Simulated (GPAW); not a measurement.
# Ag3SI (Pm-3m): the S K absorption edge, part 3 of 3

Aim: the near-edge shape at the S K edge of Ag3SI (Pm-3m), and what the core hole does to it.

GPAW 26.7.0; X-ray absorption from dipole matrix elements to empty bands, plane-wave PAW LDA.

So far. Step 5 (Spectrum with FCH, S atom 5): The hole costs E(hole) − E(ground) = 2468.75 eV, and the lowest empty level of the hole cell on the spectrum's mesh lies at 5.11 eV, which puts the zero at 2473.86 eV. One term is added: -16.82 eV, since the hole is spin-paired here and a spin-polarised one costs that much less in the free atom (computed apart). The photon energy is then 2457.04 eV.

## 8. Spectrum with FCH, S atom 5

A smaller cell brings the holes closer; here they are 4.9 Å apart.

Changed against the first core-hole run: supercell atoms from 10 to 5.

xas.py reads:

```python
import numpy as np
from ase import Atoms
from ase.parallel import parprint, paropen
from gpaw import GPAW, PW, FermiDirac, Mixer, MixerDif, setup_paths
from gpaw.test import gen
setup_paths.insert(0, '.')
gen('S', name='fch1s', xcname='LDA', corehole=(1, 0, 1), write_xml=True)
from gpaw.mpi import world
world.barrier()

atoms = Atoms('IAg3S',
    cell=[[4.89, 0, 0],
     [0, 4.89, 0],
     [0, 0, 4.89]],
    scaled_positions=[[0, 0, 0],
     [0.5, 0, 0.5],
     [0, 0.5, 0.5],
     [0.5, 0.5, 0],
     [0.5, 0.5, 0.5]],
    pbc=True)
atoms.calc = calc = GPAW(legacy_gpaw=True, mode=PW(430, force_complex_dtype=True), xc='LDA', setups={4: 'fch1s'},
    kpts={'size': (4, 4, 4), 'gamma': True}, occupations=FermiDirac(0.02),
    charge=0, mixer=Mixer(0.1, 5, 50), maxiter=150,
    convergence={'density': 0.0001, 'eigenstates': 1e-6}, txt='scf.txt')
energy = atoms.get_potential_energy() + calc.get_reference_energy()
ef = calc.get_fermi_level()
out = dict(energy=energy, fermi=ef, forces=atoms.get_forces().tolist())
parprint(f'all-electron energy {energy:.4f} eV, Fermi level {ef:.4f} eV')
ev = np.array([[calc.get_eigenvalues(k, s) for k in range(len(calc.get_ibz_k_points()))] for s in range(calc.get_number_of_spins())])
out['homo'], out['lumo'], out['counts'] = ev[ev < ef].max(), ev[ev > ef].min(), sorted(set((ev < ef).sum((0, 2)).tolist()))
out['filled'] = (ev[:, 0] < ef).sum(1).tolist()

from ase.units import Ha
from gpaw.xas import dipole_matrix_elements
nb = int(calc.get_number_of_electrons() / 2) + 73
top, nb = nb, nb + 8 + nb // 12
nscf = calc.fixed_density(kpts={'size': (5, 5, 5), 'gamma': True}, nbands=nb,
    convergence={'bands': top, 'eigenstates': 1e-5}, maxiter=60, txt='nscf.txt')
cell = atoms.cell.array
ops = [cell.T @ U.T @ np.linalg.inv(cell.T) for U in nscf.wfs.kd.symmetry.op_scc]
filled = [32]  # bands filled in the ground state, by spin
E = np.arange(-6, 34, 0.1)
fwhm = np.interp(E, [4, 25], [0.9, 3.5])
Y, X, zero, highest = 0, 0, 1e9, 1e9
for spin in range(nscf.get_number_of_spins()):
    wfs = nscf.wfs
    A = dipole_matrix_elements(wfs.setups[4])
    eps = np.zeros((wfs.kd.nibzkpts, nb))
    d = np.zeros((3, A.shape[1], wfs.kd.nibzkpts, nb), complex)
    for kpt in wfs.kpt_u:
        if kpt.s == spin and 4 in kpt.P_ani:
            eps[kpt.k] = kpt.eps_n * Ha
            d[:, :, kpt.k] = (kpt.weight * wfs.nspins / 2) ** 0.5 * np.inner(A, kpt.P_ani[4])
    world.sum(eps)
    world.sum(d)
    T = np.einsum('amkn,bmkn->abkn', d, d.conj()).real
    T = sum(np.einsum('ai,ijkn,bj->abkn', R, T, R) for R in ops) / len(ops)
    empty = np.ones_like(eps, bool) & (np.arange(nb) >= filled[spin])
    zero, highest = min(zero, eps[empty].min()), min(highest, eps[:, top - 1].min())
    lines = [(eps, T, empty)] if spin == 0 else lines + [(eps, T, empty)]
for eps, T, empty in lines:
    f = np.einsum('aakn->akn', T).reshape(3, -1)
    x = eps.ravel() - zero
    w = np.interp(x, E, fwhm) / 2.35482
    g = np.exp(-0.5 * ((E[:, None] - x) / w) ** 2) / (w * (2 * np.pi) ** 0.5)
    Y = Y + (f * empty.ravel()) @ g.T
    X = X + (f * ~empty.ravel()) @ g.T
out.update(E=E.round(2).tolist(), xas=Y.tolist(), xes=X.tolist(), zero=zero, valid=highest - zero, nk=len(eps), nb=nb)
for i in range(0, len(E), 10):
    parprint(f'{E[i]:7.2f}', *(f'{v:10.3e}' for v in Y[:, i]))
import json
with paropen('out.json', 'w') as f:
    json.dump(out, f)
```

Run with:

```bash
$ OMP_NUM_THREADS=1 mpirun -n 4 gpaw python xas.py
```

Numbers of over 12 decimals in the logs are rounded to 6 here.

The log of the run:

```text
Input parameters:
  convergence: {density: 0.0001,
                eigenstates: 1e-06}
  kpts: {gamma: True,
         size: (4, 4, 4)}
  maxiter: 150
  mixer: {backend: pulay,
          beta: 0.1,
          method: separate,
          nmaxold: 5,
          weight: 50}
  mode: {ecut: 430.0,
         force_complex_dtype: True,
         name: pw}
  occupations: {fixmagmom: False,
                name: fermi-dirac,
[...]
*p    :     0.277888
*d    :     0.000000
--------------------------------

Diagonalizing with gridspacing h=0.050

state   all-electron     PAW
-------------------------------
3s:      -1.141348    -1.142157
3p:      -0.722112    -0.722797
*d:                   -0.153507
*f:                   -0.016109
-------------------------------
all-electron energy -635150.9736 eV, Fermi level 4.5991 eV
[...]
32.00  2.629e-06  2.629e-06  2.629e-06
  33.00  2.706e-06  2.706e-06  2.706e-06
[key lines of the parts left out:]
Converged after 14 iterations.
Dipole moment: (-0.000000, -0.000000, -0.000000) |e|*Ang
Free energy:    -34.337552
Fermi level: 4.59909
```

Wall time 20 s (4 MPI ranks of Arm Neoverse V2, shared host); peak memory 0.21 GiB; 80 s of CPU time.

| E (eV) | first run | this run |
| --- | --- | --- |
| -2.0 | 0.00 | 0.00 |
| -1.0 | 0.00 | 0.00 |
| 0.0 | 0.01 | 0.00 |
| 1.0 | 0.15 | 0.16 |
| 2.0 | 0.90 | 0.61 |
| 3.0 | 1.92 | 1.94 |
| 4.0 | 2.49 | 2.56 |
| 5.0 | 2.27 | 1.57 |
| 6.0 | 0.53 | 0.87 |
| 7.0 | 0.77 | 0.94 |
| 8.0 | 0.91 | 1.11 |
| 9.0 | 0.90 | 0.88 |
| 10.0 | 1.00 | 0.92 |
| 11.0 | 0.93 | 0.92 |
| 12.0 | 1.04 | 1.18 |
| 13.0 | 1.22 | 1.37 |
| 14.0 | 1.11 | 1.11 |
| 15.0 | 0.85 | 0.82 |
| 16.0 | 0.60 | 0.66 |
| 17.0 | 0.56 | 0.59 |
| 18.0 | 0.64 | 0.63 |
| 19.0 | 0.74 | 0.73 |
| 20.0 | 0.82 | 0.82 |
| 21.0 | 0.88 | 0.88 |
| 22.0 | 0.92 | 0.90 |
| 23.0 | 0.92 | 0.90 |
| 24.0 | 0.91 | 0.90 |
| 25.0 | 0.88 | 0.91 |
| 26.0 | 0.84 | 0.88 |
| 27.0 | 0.81 | 0.83 |
| 28.0 | 0.80 | 0.79 |
| 29.0 | 0.85 | 0.82 |
| 30.0 | 0.91 | 0.91 |
| 31.0 | 0.96 | 0.98 |
| 32.0 | 1.02 | 1.02 |

Against the first run the r.m.s. difference is 18 %. The highest intensity below 16 eV goes from 4.6 eV (2.58) to 3.7 eV (2.77).

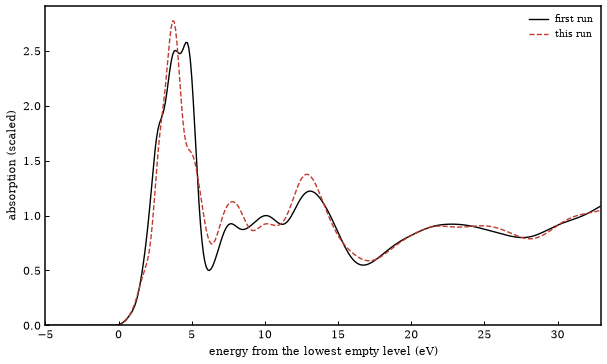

The effect of the change (supercell atoms from 10 to 5).

The photon energy of the zero moves by -0.41 eV.

## 9. With and without the hole

Both curves are counted from their own zero, so only the shift of weight within the empty states shows.

| E (eV) | no hole | FCH |
| --- | --- | --- |
| -2.0 | 0.00 | 0.00 |
| -1.0 | 0.00 | 0.00 |
| 0.0 | 0.01 | 0.01 |
| 1.0 | 0.28 | 0.15 |
| 2.0 | 1.15 | 0.90 |
| 3.0 | 1.08 | 1.92 |
| 4.0 | 2.41 | 2.49 |
| 5.0 | 2.37 | 2.27 |
| 6.0 | 0.68 | 0.53 |
| 7.0 | 0.96 | 0.77 |
| 8.0 | 1.09 | 0.91 |
| 9.0 | 0.83 | 0.90 |
| 10.0 | 0.88 | 1.00 |
| 11.0 | 0.91 | 0.93 |
| 12.0 | 1.24 | 1.04 |
| 13.0 | 1.28 | 1.22 |
| 14.0 | 1.04 | 1.11 |
| 15.0 | 0.82 | 0.85 |
| 16.0 | 0.67 | 0.60 |
| 17.0 | 0.60 | 0.56 |
| 18.0 | 0.63 | 0.64 |
| 19.0 | 0.69 | 0.74 |
| 20.0 | 0.74 | 0.82 |
| 21.0 | 0.80 | 0.88 |
| 22.0 | 0.82 | 0.92 |
| 23.0 | 0.83 | 0.92 |
| 24.0 | 0.84 | 0.91 |
| 25.0 | 0.81 | 0.88 |
| 26.0 | 0.75 | 0.84 |
| 27.0 | 0.70 | 0.81 |
| 28.0 | 0.69 | 0.80 |
| 29.0 | 0.73 | 0.85 |
| 30.0 | 0.80 | 0.91 |
| 31.0 | 0.84 | 0.96 |
| 32.0 | 0.88 | 1.02 |

With each curve scaled to its own mean, the area from −2 to 6 eV with the hole is 8.0 against 7.6, and the centre of weight from −1 to 20 eV moves by -0.1 eV (first and strongest maxima below 20 eV: 2.3 eV (1.22), 4.6 eV (2.89) and 12.5 eV (1.33) without the hole, 4.6 eV (2.58), 10.1 eV (1.00) and 13.1 eV (1.22) with it); the shape changes all the same, by 19 % r.m.s.

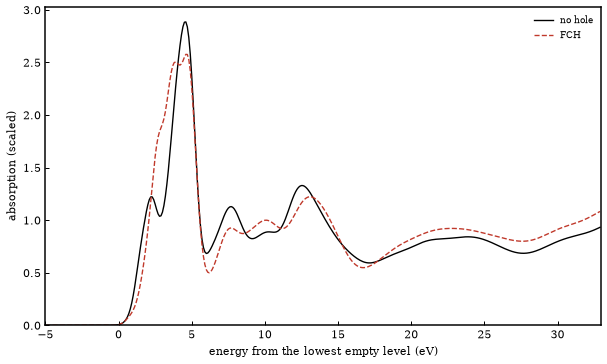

The S K edge with and without the core hole, each from its own zero; the highest intensity below 16 eV lies at 4.6 eV with the hole.

## 10. What came out

| Item | Value |
| --- | --- |
| absorber and edge | S K, atom 5 of the ground-state input (counted from 1) |
| surroundings | 6 Ag at 2.44 Å (octahedral, site symmetry m-3m) |
| highest intensity below 16 eV | 4.6 eV above the zero, height 2.58 |
| photon energy of the zero, with the added terms | 2457.0 eV (raw 2473.9 eV; LDA puts this hole about 9 eV below PBE, itself good to a few eV) |

The S K edge of atom 5, with 6 Ag at 2.44 Å (octahedral, site symmetry m-3m), has its highest intensity of the first 16 eV at 4.6 eV above the zero, near 2462 eV in photon energy (LDA puts this hole about 9 eV below PBE, itself good to a few eV), 2.6 times the mean level of the first 20 eV (Gaussian full width 0.9 eV up to 4 eV, rising linearly to 3.5 eV at 25 eV). With each curve scaled to its own mean, the area from −2 to 6 eV with the hole is 8.0 against 7.6, and the centre of weight from −1 to 20 eV moves by -0.1 eV (first and strongest maxima below 20 eV: 2.3 eV (1.22), 4.6 eV (2.89) and 12.5 eV (1.33) without the hole, 4.6 eV (2.58), 10.1 eV (1.00) and 13.1 eV (1.22) with it); the shape changes all the same, by 19 % r.m.s. The neutral-cell energy with a spin-polarised hole lies +1.1 eV from the charged-cell zero, a gap made of the charged-cell error and of where the added electron settles. Changing the supercell atoms from 10 to 5 alters the shape by 18 % r.m.s., a modest effect on the whole. The mesh is coarse (0.26 Å⁻¹ between points), so small maxima may be mesh ripples. The structure is a published determination, not relaxed.

[Banner, clock and machine lines of the logs are left out without a mark of their own.]

[Logs are printed without paths, hosts, clocks, repeated set-up lines and the standing remarks that a program may print on its own settings, such as how far it seeks lower states.]

[Hosts, paths, dates, database ids (printed as entryN), source tags and the programs' standing remarks are cut or masked in the printed files.]

[Lists of maxima count a maximum above −3 eV only where it reaches 4 % of the highest in the window and stands out from its surroundings by 2 % of it (1.5 % where it reaches 55 %); shoulders and weaker maxima are passed over, and of the rest the first, up to two pre-edge ones and the few strongest are named.]
